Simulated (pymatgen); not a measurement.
# Reading strain from powder lines: Ag₂O₃

Ag₂O₃ in the cubic space group Pn3̄m, a = 4.904 Å. Kinematic patterns for X-rays of 0.7749 Å, computed for this cell and for copies with all axes scaled by −1.0 % and +0.5 %.

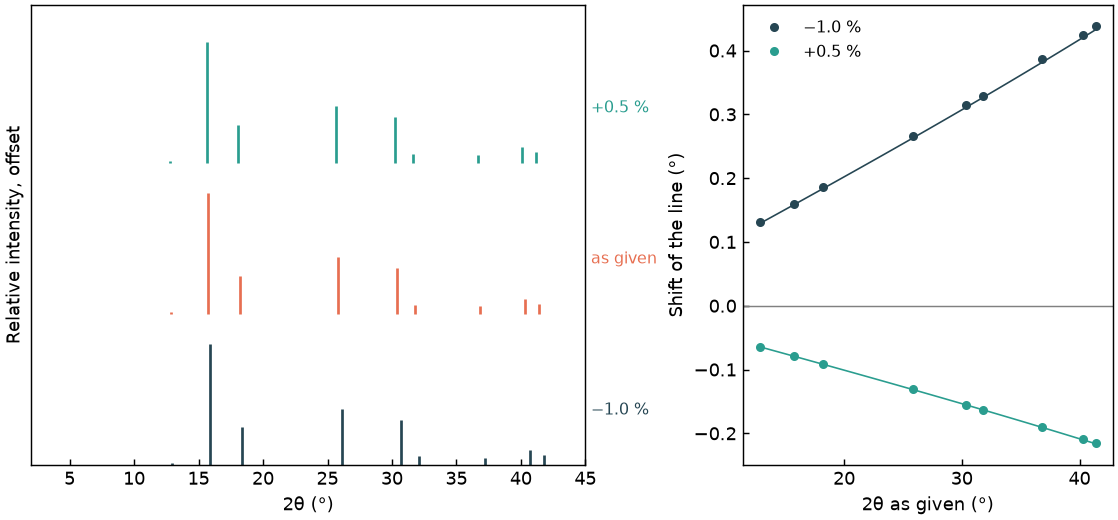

When every axis shrinks by 1.0 %, (110) at 12.83° moves by 0.13° and (420) at 41.38° by 0.44°. Differentiating Bragg's law gives Δ(2θ) = −2 tan θ · Δd/d (the curves on the right), so the same strain shifts lines at high angles most. That's why lattice constants are best taken from them.

Wall times of the underlying runs (pymatgen, X-ray powder pattern, Ag2O3): 3 runs, 1.3 s each, on 1 thread of Arm Neoverse V2, shared host.
